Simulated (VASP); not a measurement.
# A series of single points on SiO2

System: SiO2 (P4₁2₁2, 12 atoms in the cell).
Method: Kohn-Sham DFT of a periodic cell, PBE, VASP PAW PBE potentials, recommended, no spin polarisation (VASP 6.6.1).

The 7 runs differ only in the geometry, by an even scaling of the cell at fixed fractional positions. The structure derives from an entry of the Crystallography Open Database.

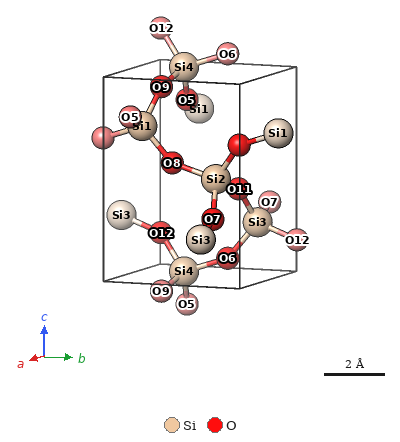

Figure 1. The structure of run 4 (ball-and-stick view of the cell of the calculation, seen slightly off an axis; neighbours outside the cell are drawn fainter; atoms are numbered from 1 in the order of the input).

### INCAR of run 4
```
SYSTEM = SiO2
  PREC = Accurate
  ENCUT = 520
  EDIFF = 1E-7
  ISMEAR = -1
  SIGMA = 0.05
  LREAL = .False.
  LASPH = .True.
  NELM = 100
  ALGO = Normal
  ISIF = 2
  LWAVE = .False.
  LCHARG = .True.
  GGA = PE
  LELF = .True.
  LVHAR = .True.
  NBANDS = 44
```

### KPOINTS of run 4
```
regular mesh
0
Gamma
  6 6 4
  0 0 0
```

### POSCAR of run 4
```
SiO2
1.0
    4.9820000000      0.0000000000      0.0000000000
    0.0000000000      4.9820000000      0.0000000000
    0.0000000000      0.0000000000      6.9630000000
Si O
4 8
Direct
    0.7989700000      0.2010300000      0.7500000000
    0.7010300000      0.7010300000      0.5000000000
    0.2010300000      0.7989700000      0.2500000000
    0.2989700000      0.2989700000      0.0000000000
    0.1034700000      0.2398900000      0.8218700000
    0.2601100000      0.6034700000      0.0718700000
    0.8965300000      0.7601100000      0.3218700000
    0.7398900000      0.3965300000      0.5718700000
    0.6034700000      0.2601100000      0.9281300000
    0.7601100000      0.8965300000      0.6781300000
    0.3965300000      0.7398900000      0.4281300000
    0.2398900000      0.1034700000      0.1781300000
```

Command:
```bash
cat potpaw_PBE.64/Si/POTCAR potpaw_PBE.64/O/POTCAR > POTCAR
mpirun -np 1 vasp_std > vasp.out
```

Run 2 has the same physical settings and fractional positions; its lattice vectors (Å) are:
```
   4.914667    0.000000    0.000000
   0.000000    4.914667    0.000000
   0.000000    0.000000    6.868894
```

### Results, with one run withheld

| run | volume per atom (Å³) | free energy per atom, from the lowest run given (meV) | pressure (GPa) | gap on the mesh (eV) |
| --- | --- | --- | --- | --- |
| 1 | 13.538 | 80.25 | 19.34 | 6.07 |
| 2 | 13.826 | ? | ? | ? |
| 3 | 14.114 | 26.69 | 10.32 | 5.87 |
| 4 | 14.402 | 11.32 | 6.43 | 5.76 |
| 5 | 14.690 | 2.63 | 2.90 | 5.65 |
| 6 | 14.978 | 0.00 | −0.30 | 5.53 |
| 7 | 15.266 | 2.86 | −3.20 | 5.40 |

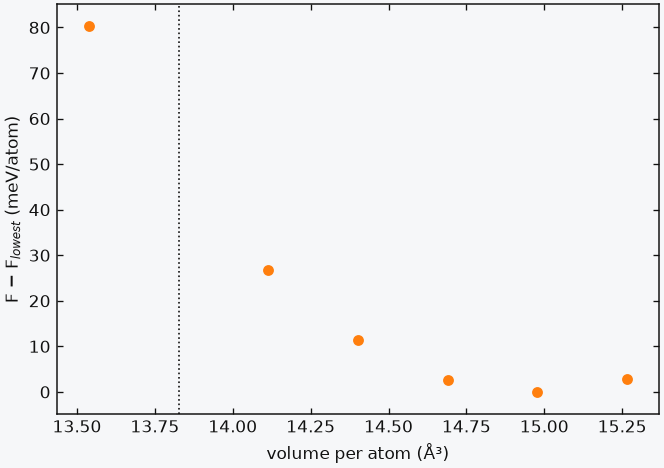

Figure 2. Free energy per atom of the runs given; the dotted line marks run 2.

What should run 2 give?

A cubic polynomial in V^(−2/3) (the Birch–Murnaghan form), fitted to the 6 runs given, misses them by under 0.01 meV per atom. With x = V^(−2/3) − 0.16833 Å⁻², it reads F = 8.3496 + 4545.5 x + 6.1813e+05 x² + 5689.4 x³ (meV per atom). At run 2 it gives 49.41 meV per atom, and the run itself gives 49.42. The slope of the fit gives a pressure −dF/dV of 14.82 GPa there, and the run prints 14.61 GPa. The two needn't agree exactly: the fit is approximate, and the printed stress is taken on a finite basis. The fit has its minimum at 14.967 Å³ per atom, where V d²F/dV² gives 159 GPa. Cell shape and fractional positions are held, so this is the stiffness under even scaling; the relaxed bulk modulus wasn't computed. The gap on the mesh goes, without turning, from 6.07 eV in run 1 to 5.40 eV in run 7; run 2 has 5.97 eV. These are gaps of this functional on this mesh, which can miss the band edges; they aren't the measured gap.

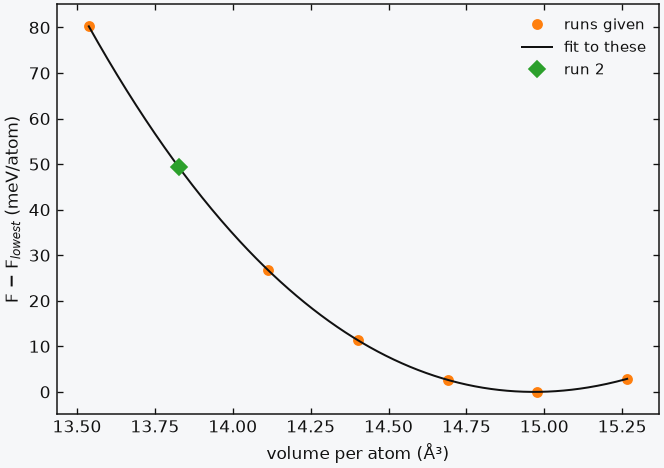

Figure 3. The fit and the withheld run.

### OSZICAR and lines of OUTCAR (run 2)
```
N       E                     dE             d eps       ncg     rms          rms(c)
DAV:   1     0.412695526723E+03    0.41270E+03   -0.33451E+04  2648   0.134E+03
DAV:   2    -0.776977820549E+02   -0.49039E+03   -0.47402E+03  3336   0.317E+02
DAV:   3    -0.107671094180E+03   -0.29973E+02   -0.29841E+02  3264   0.838E+01
DAV:   4    -0.108050687740E+03   -0.37959E+00   -0.37898E+00  3296   0.104E+01
DAV:   5    -0.108057135379E+03   -0.64476E-02   -0.64444E-02  3240   0.133E+00    0.315E+01
DAV:   6    -0.944149001474E+02    0.13642E+02   -0.49926E+01  3032   0.330E+01    0.150E+01
DAV:   7    -0.943548876209E+02    0.60013E-01   -0.16164E+00  3184   0.527E+00    0.536E+00
DAV:   8    -0.943322799245E+02    0.22608E-01   -0.10013E-01  3164   0.187E+00    0.202E+00
DAV:   9    -0.943422538754E+02   -0.99740E-02   -0.47088E-02  3060   0.121E+00    0.352E-01
DAV:  10    -0.943449636259E+02   -0.27098E-02   -0.36379E-03  2892   0.301E-01    0.985E-02
DAV:  11    -0.943450274886E+02   -0.63863E-04   -0.60003E-04  3208   0.134E-01    0.136E-02
DAV:  12    -0.943450462671E+02   -0.18779E-04   -0.24350E-05  3092   0.246E-02    0.115E-02
DAV:  13    -0.943450519280E+02   -0.56609E-05   -0.56397E-06  2936   0.129E-02    0.553E-03
DAV:  14    -0.943450525752E+02   -0.64719E-06   -0.96600E-07  3204   0.530E-03    0.162E-03
DAV:  15    -0.943450525963E+02   -0.21137E-07   -0.52100E-08  2080   0.139E-03
   1 F= -.94345053E+02 E0= -.94345053E+02  d E =-.233306E-10
[... from OUTCAR:]
  free energy    TOTEN  =       -94.34505260 eV
  energy without entropy =      -94.34505260  energy(sigma->0) =      -94.34505260
 E-fermi :   1.4634     XC(G=0):  -8.5366     alpha+bet : -9.3933
  free  energy   TOTEN  =       -94.3450525963 eV
  energy  without entropy=      -94.3450525963  energy(sigma->0) =      -94.34505260
```

Wall-clock times with 12 atoms in the input: PBE equation of state (6 runs), 2.5 to 3.3 min each; PBE single point, 3.7 min. They ran on one MPI rank of Intel Xeon Platinum 8488C (Sapphire Rapids). Each time covers all that its run computed. The hosts were shared, so the times are rough.
